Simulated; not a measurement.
# Phonons of InRh under compression and expansion

InRh, cubic, space group Pm3̄m (No. 221), a = 3.189 Å. Phonons computed with PBEsol in the unnamed code at this volume V and at 0.97 and 1.03 V.

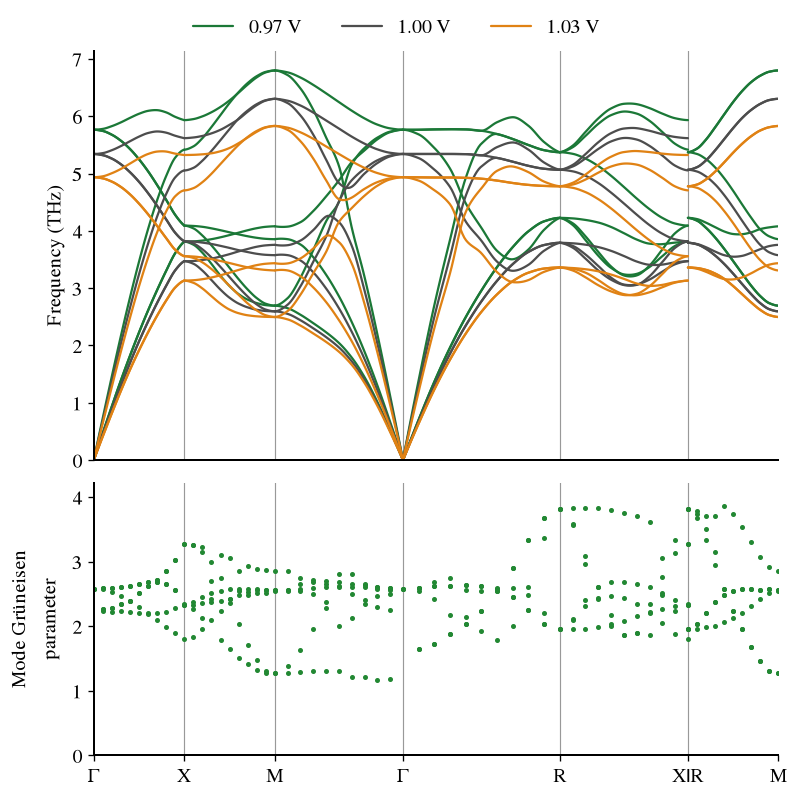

From 97 to 103 % of the volume the highest frequency goes from 6.80 THz to 5.83 THz. Every branch softens as the crystal expands. The lower panel gives the mode Grüneisen parameters, −d ln ω / d ln V, one dot for each branch and wavevector. Their median on this path is 2.52.

Wall times in the study that this comes from, which may hold more runs than are used here (unnamed code, PBEsol, InRh, 2 atoms, cutoff 420 eV), all on 4 threads of Arm Neoverse V1, shared host:

| run | k-mesh | q-mesh | runs | wall time |
| --- | --- | --- | --- | --- |
| SCF | 6×6×6 | – | 1 | 0.57 s |
| cell relaxation | 14×14×14 | – | 1 | 5.5 s |
| cell relaxation | 16×16×16 | – | 1 | 6.5 s |
| DFPT phonons | 16×16×16 | – | 1 | 19 s |
| DFPT phonons | 16×16×16 | 4×4×4 | 3 | 9.7 to 10 min each |
| SCF | 16×16×16 | – | 2 | 1.7 to 1.8 s each |
